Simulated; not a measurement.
# Single-point calculation of Ti

- system: Ti (P1, 6 atoms in the cell)
- method: DFT PBEsol, scalar-relativistic, plane waves, PAW, no spin polarisation

The structure derives from a Materials Project entry. It belongs to a series of runs on one base structure; here: a zone-boundary wave of random shape, sigma 0.4 A. Figures and captions count atoms from 1; the log counts them from 0 in places.

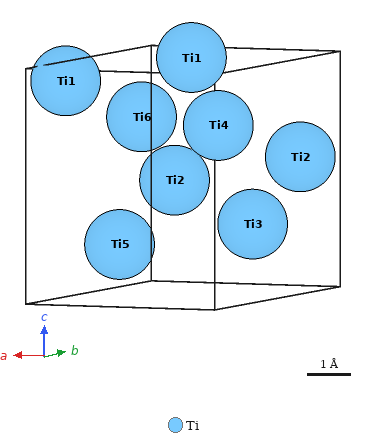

**Figure 1.** The structure (spheres-only view of the cell of the calculation, seen at an oblique angle; atoms are numbered from 1 in the order of the input). An atom can appear more than once, as a periodic image.

Key numbers

| quantity | value |
| --- | --- |
| outcome | converged |
| space group (tolerance 0.01 Å) | P1 (1) |
| electrons treated | 72 |
| free energy | −14834.9815 eV |
| Fermi energy | 13.550 eV |
| gap on the k-point mesh | none (metallic) |
| pressure | 18.83 GPa |
| largest force (length of the vector) | 5.173 eV/Å |
| hardware | 2 threads of Arm Neoverse V2, 24 GiB of memory available, shared host |
| wall time | 80 s (CPU time 2.7 min) |
| peak memory | 1.4 GiB |

Input file
```yaml
crystal:
  lattice:
    - [4.5152900669, 0.0, 0.0]
    - [-2.2576450334, 3.9103559034, 0.0]
    - [0.0, 0.0, 5.5975873079]
  atoms:
    - { symbol: Ti, position: [-0.1940368772, 0.0268887756, -0.0492393631] }
    - { symbol: Ti, position: [0.1940368772, -0.0268887756, 0.5492393631] }
    - { symbol: Ti, position: [0.2313381888, 0.6498976112, 0.2947434152] }
    - { symbol: Ti, position: [0.4353284778, 0.6834357221, 0.7052565848] }
    - { symbol: Ti, position: [0.6445184496, 0.2126985827, 0.2413086122] }
    - { symbol: Ti, position: [0.6888148838, 0.453968084, 0.7586913878] }
basis:
  ecutwfc: 420
kpoints:
  mp_grid: { grid: [12, 12, 6] }
hamiltonian:
  xc: pbesol
scf:
  occupations: { method: gaussian, width: 0.15 }
output:
  forces: true
  stress: true
  eigenvalues: true
```

Launch command:
```bash
dft run input.yaml --threads 2 --pin off --max-ram 5120MiB --backend cpu --events-out ev --progress --plain --runs-dir out
```

Log
```
Engine: dft, aarch64-unknown-linux-gnu
Pseudopotentials: kind: paw
Pseudopotential: Ti, paw, valence charge 12, recommended cutoff 420 eV (normal), Ti.paw
Functional definition: PBEsol
  exchange = pbesol_x
  correlation = pbesol_c
Crystal: 6 atoms, lattice volume = 98.833 Å³
Basis set: ecut = 420 eV, 1897 PW (Γ), exchange–correlation on 64×64×80 points (8 copies of the dense FFT grid, shifted against one another)
Bands: 44, of which v1, the nominal top of the filled ones, is band 36 counted from 1 (35 counted from 0)
Symmetry: 1 space group operations
Space group: P1 (ITA 1), of the structure as read, at distance tolerance 4.6e-5 Å
k-points: 436 of 864 (time reversal used)
Non-local potential: Ti, projectors of the file, l = 0: 3, l = 1: 2, l = 2: 3, l = 3: 1
PAW form: soft (Blöchl's): semilocal exchange-correlation on the pseudo side does not see the compensation charge
PAW frozen core: Ti, regenerated for the run's functional, and the local potential with it (the file was generated under x = pbe(κ = 0.804, μ = 0.2195149727645171), c = pbe(β = 0.06672455060314922))
PAW one-centre angular grid: Ti, 590 points (default); XC on 64 Gauss nodes
Initial density: superposition of atomic densities (neutral atoms: chi_scale 0, normalization atom), corrected by the library's trained network
Initial wavefunctions: pseudopotential atomic-orbital guess
Functional: x = pbesol(κ = 0.804, μ = 0.12345679012345678), c = pbesol(β = 0.046)
SCF iter   1: F=—  HF=-14835.078697 eV  |F-HF|=—  |Δ(HF+E_count)|=         —  Δρ=1.99e-2  dr2=4.41e-1  ethr=1.77e-3  ⟨swp⟩=6.2  Hψ=71369  notcnv=0
preconditioner: auto → Kerker (q_TF=auto, 2.588 Å⁻¹)  [metal: Δε(μ)=0.001 eV  Ē_g=2.763 eV  σ=0.150 eV  W_gap=0.00  n_scr=22 (ndim 8)  ℏωp=18.3 eV  f_vac=0.000  D(μ)=8.08/eV (n_scr^D=96)]
SCF iter   2: F=—  HF=-14835.003426 eV  |F-HF|=—  |Δ(HF+E_count)|=   7.53e-2  Δρ=9.73e-3  dr2=1.07e-1  ethr=6.13e-4  ⟨swp⟩=2.0  Hψ=25020  notcnv=0  defer=453
SCF iter   3: F=—  HF=-14834.981683 eV  |F-HF|=—  |Δ(HF+E_count)|=   2.17e-2  Δρ=1.64e-3  dr2=2.65e-3  ethr=1.49e-4  ⟨swp⟩=2.0  Hψ=23891  notcnv=0  defer=453
SCF iter   4: F=—  HF=-14834.981628 eV  |F-HF|=—  |Δ(HF+E_count)|=   5.56e-5  Δρ=5.14e-4  dr2=3.75e-4  ethr=3.68e-6  ⟨swp⟩=2.0  Hψ=24534  notcnv=0  defer=453
SCF iter   5: F=—  HF=-14834.981552 eV  |F-HF|=—  |Δ(HF+E_count)|=   7.62e-5  Δρ=1.46e-4  dr2=3.29e-5  ethr=5.21e-7  ⟨swp⟩=2.0  Hψ=24031  notcnv=0  defer=453
SCF iter   6: F=—  HF=-14834.981527 eV  |F-HF|=—  |Δ(HF+E_count)|=   2.47e-5  Δρ=4.85e-5  dr2=3.25e-6  ethr=4.57e-8  ⟨swp⟩=2.0  Hψ=24529  notcnv=0  defer=453
SCF iter   7: F=—  HF=-14834.981526 eV  |F-HF|=—  |Δ(HF+E_count)|=   6.11e-7  Δρ=1.67e-5  dr2=3.56e-7  ethr=4.52e-9  ⟨swp⟩=2.0  Hψ=24207  notcnv=0  defer=453
SCF iter   8: F=-14834.981526 eV  HF=-14834.981526 eV  |F-HF|=2.83e-8  |Δ(HF+E_count)|=   3.44e-8  Δρ=5.75e-6  dr2=3.99e-8  ethr=1.39e-10  ⟨swp⟩=9.9  Hψ=69310  notcnv=0
SCF 1 converged in 8 iterations: F = -14834.981526 eV  dr2 = 3.99e-8
  greatest PAW one-centre occupation: 0.999 electrons in one spin orbital (limit 2), on the Ti atom at site 1 (counted from 0), in its partial waves of l = 0
```

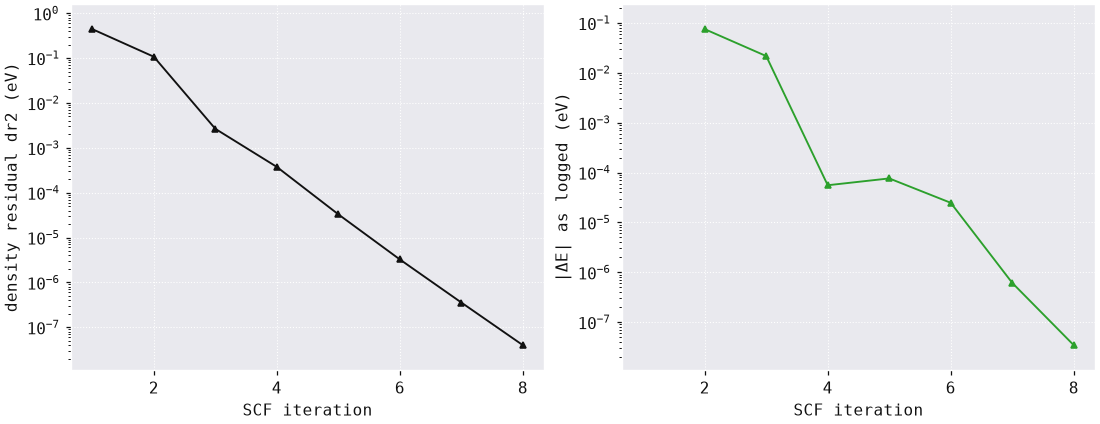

**Figure 2.** Convergence of the self-consistent field: density residual dr2 and size of the energy change against the SCF iteration. The residual falls at every step.

```
SCF converged after 8 iterations
Free energy (F): -14834.981526 eV
Harris-Foulkes:  -14834.981526 eV  (|F-HF|=2.83e-8)
Internal energy: -14834.888260 eV  (E = F + TS)
E sigma→0 (E₀):  -14834.934893 eV
Entropy (-TS):   -0.093266 eV (-15.544 meV/atom)
Fermi energy:    13.549578 eV
--- Per-component energies (eV) ---
  E_band       = -889.669393
  E_kinetic    = 1683.899436
  E_local      = -5800.552713  (includes V_loc(G=0)·N_el)
  E_nonlocal   = 79.912766
  E_hartree    = 2470.332074
  E_xc         = -587.988590
  E_vxc        = -739.686028  (∫ρ·V_xc dr)
  E_paw        = -6154.158091  (= ΣΔE_a)
  E_vpaw       = -1053.899556  (= ΣTr[D̂ρ^β])
  E_aug_tail   = 0.000726  (compensation charges beyond the density's cutoff)
  E_ewald      = -6527.170174
  E_core_change = 0.836306  (= ΣΔE_core)
  E_smearing   = -0.093266  (= −TS)
  E_closure    = 0.000000  (closes the sum)
  Σ components = -14834.981526   (vs F -14834.981526, Δ=0.00e0)
--- Forces (eV/Å), atoms counted from 1 ---
  atom   1  Ti     3.52354117     0.87829820     1.82824836
  atom   2  Ti    -4.52735404     2.49887475     0.12322991
  atom   3  Ti     0.66648920    -3.01460705    -3.69497679
  atom   4  Ti    -2.13158344    -0.73050031     0.06504159
  atom   5  Ti    -0.77533844     2.34975378     1.19551052
  atom   6  Ti     3.24410377    -1.98175895     0.48295546
  max |Σ_I F_I| component: 1.42e-4 eV/Å
--- Stress (GPa, compression-positive) ---
       16.296976      -1.829494       2.514649
       -1.829494      28.839295       4.873537
        2.514649       4.873536      11.344528
  P = ⅓ Tr σ = 18.8269 GPa (188.269 kbar)
--- Band table (eV; the first three rows and the last of 436) ---
  k-point 0: bands = ["-42.8601", "-42.5000", "-42.3747", "-41.9528", "-41.8821", "-41.3160", "-20.7733", "-20.1492", "-19.9719", "-19.6559", "-19.4561", "-19.0134", "-18.8798", "-18.7616", "-18.6297", "-18.5333", "-18.4331", "-18.2393", "-17.9041", "-17.7822", "-17.7402", "-17.5727", "-17.3506", "-16.4060", "8.2261", "11.0787", "11.3337", "11.4500", "11.6287", "11.8764", "12.0837", "12.6217", "12.7932", "13.0249", "13.1321", "13.7259", "13.8849", "13.9727", "14.4102", "14.6667", "14.8510", "15.1862", "15.4098", "15.6386"]
  k-point 1: bands = ["-42.8474", "-42.5508", "-42.3304", "-41.9641", "-41.8761", "-41.3169", "-20.7798", "-20.1520", "-19.9660", "-19.6462", "-19.4622", "-18.9922", "-18.8923", "-18.7559", "-18.6309", "-18.5315", "-18.4322", "-18.2527", "-17.8947", "-17.7979", "-17.7308", "-17.5758", "-17.3544", "-16.4063", "8.3893", "11.0192", "11.1464", "11.2709", "11.7304", "11.9020", "12.0859", "12.6013", "12.8495", "13.0245", "13.2200", "13.6240", "13.8354", "13.9487", "14.4162", "14.5795", "14.8046", "15.1999", "15.3256", "15.6865"]
  k-point 2: bands = ["-42.8137", "-42.6291", "-42.2717", "-41.9858", "-41.8669", "-41.3186", "-20.7926", "-20.1568", "-19.9558", "-19.6240", "-19.4765", "-18.9526", "-18.9048", "-18.7514", "-18.6354", "-18.5231", "-18.4365", "-18.2775", "-17.8822", "-17.8162", "-17.7197", "-17.5826", "-17.3620", "-16.4068", "8.8588", "10.4222", "10.9757", "11.1154", "11.8158", "11.9992", "12.1633", "12.5959", "12.8469", "13.0232", "13.3297", "13.5521", "13.6764", "13.9084", "14.3412", "14.5659", "14.7781", "15.1356", "15.4487", "15.7262"]
  k-point 435: bands = ["-42.6886", "-42.6331", "-42.3783", "-41.9955", "-41.9059", "-41.2923", "-20.6022", "-20.2026", "-19.9463", "-19.5889", "-19.5472", "-19.1238", "-18.9010", "-18.7995", "-18.5746", "-18.5511", "-18.4005", "-18.1512", "-17.9396", "-17.8036", "-17.7325", "-17.5760", "-17.3525", "-16.4690", "10.4375", "10.6057", "11.0103", "11.2268", "11.3733", "11.8964", "12.3171", "12.3756", "12.7403", "13.0002", "13.1706", "13.4257", "13.7392", "13.9525", "14.2581", "14.6211", "14.8898", "14.9934", "15.2569", "15.5555"]
```

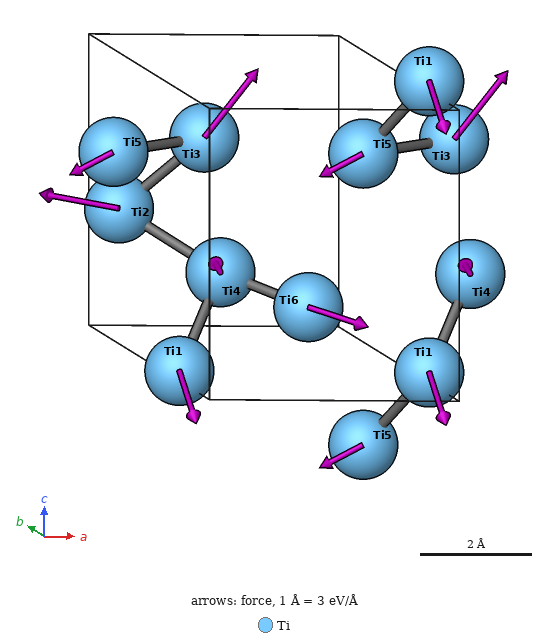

**Figure 3.** Forces on the atoms as pink arrows (ball-and-stick view of the cell of the calculation, set on other vectors, seen at an oblique angle; bonded neighbours outside the cell are drawn too; atoms are numbered from 1 in the order of the input). The largest act on Ti2 (5.17 eV/Å); Ti3 (4.82 eV/Å); Ti1 (4.07 eV/Å); Ti6 (3.83 eV/Å), among others. The geometry is not a stationary point of this energy.

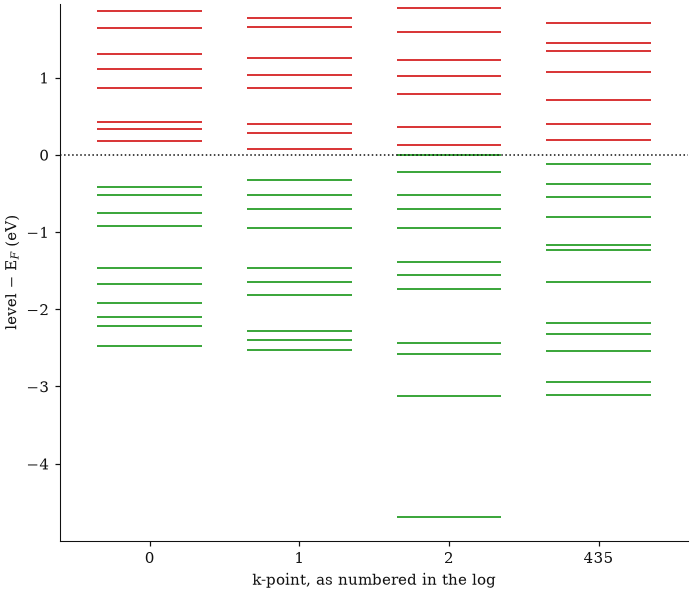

**Figure 4.** Kohn–Sham levels near the Fermi level (dotted) at the few k-points that the log prints; levels within 0.02 eV of each other stand side by side. The system is metallic on the full mesh.
